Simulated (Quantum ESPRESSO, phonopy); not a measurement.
# Al: B_T against temperature, fitted and tested on a withheld row

System: Al, 1 Al in the cell, space group Fm-3m. Cell as run: a = 2.857, b = 2.857, c = 2.857 Å, angles 60.0, 60.0, 60.0°, 1 atoms. From the study “Al (Fm-3m): a volume series of phonon spectra”.

Method: DFT PBE, scalar-relativistic, plane waves, GBRV ultrasoft pseudopotentials (Quantum ESPRESSO 7.5). Settings shared by all rows: cutoff 40 Ry. The q-mesh is coarse, and the expansion can converge slowly with it.

Phonopy-qha, vinet fit of F(V) at each temperature; no electronic free energy.

Results; the value marked ? is withheld:

```
temperature (K)  B_T (GPa)
             75      74.14
            100      73.60
            125      72.97
            150      72.28
            175      71.55
            200      70.81
            225      70.06
            250      69.30
            275      68.53
            300      67.76
            325      66.99
            350          ?
            375      65.44
            400      64.67
            425      63.89
            450      63.12
```

**Question.** Choose a law, fit it, and give the withheld B_T (temperature = 350 K).

**Law.** Once most modes are excited, both the growth of the volume and the vibrations' own part of the curvature go almost in proportion to T, so B_T is close to a straight line. Only rows from 300 K up are used. In symbols, B_T = c0 + c1 τ, τ = T/100 K, with B_T in GPa.

**Fit.** Least squares on 6 rows: the means are 3.79167 for τ and 65.3117 for the value; the sums about the means are Sxx = 1.67708 and Sxy = -5.19042. So c1 = Sxy/Sxx = -3.0949 and c0 = 65.3117 − c1 × 3.79167 = 77.0465.

```
temperature (K)     τ  computed     fit  computed − fit
            300     3     67.76  67.762          -0.002
            325  3.25     66.99  66.988           0.002
            375  3.75     65.44  65.441          -0.001
            400     4     64.67  64.667           0.003
            425  4.25     63.89  63.893          -0.003
            450   4.5     63.12  63.119           0.001
```

The modulus falls by 3.09 GPa for each 100 K, 4.6 % of its value at 300 K.

**Prediction.** At temperature = 350 K, τ = 3.5, so the law predicts 66.214 GPa. The computed value is 66.22 GPa, within one unit of its last digit of the prediction. The row lies between fitted rows, so this is an interpolation. The miss is of the size of the rounding of the printed values.

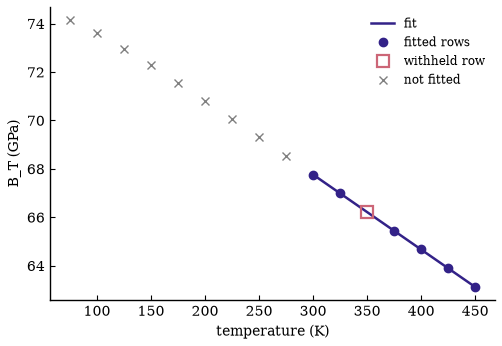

The rows, the fitted law and the withheld row.

Measured cost of this study's runs, whether or not they are used above (Quantum ESPRESSO's pw.x, PBE, Al, cutoff 40 Ry), all on 4 MPI ranks of AMD EPYC 9R45 (Zen 5), shared host:

| run | atoms | k-mesh | supercell | runs | wall time |
| --- | --- | --- | --- | --- | --- |
| SCF | 1 | 8×8×8 | – | 1 | 1.3 s |
| cell relaxation | 1 | 16×16×16 | – | 1 | 3.6 s |
| SCF | 1 | 16×16×16 | – | 6 | 1.8 to 1.9 s each |
| SCF | 27 in the unit cell | 5×5×5 | 3×3×3 | 6 | 83 s to 1.8 min each |

[Logs are printed without paths, hosts, clocks, repeated set-up lines and the standing remarks that a program may print on its own settings, such as how far it seeks lower states.]

[Hosts, paths, dates, database ids (printed as entryN), source tags and the programs' standing remarks are cut or masked in the printed files.]

[A step with changed settings may run another functional than the one named; its input shows which.]

[Pressures of single members of a volume series are the stress at the run's cutoff; with an incomplete basis they can lie off −dE/dV of the same runs, and they are not shown converged.]
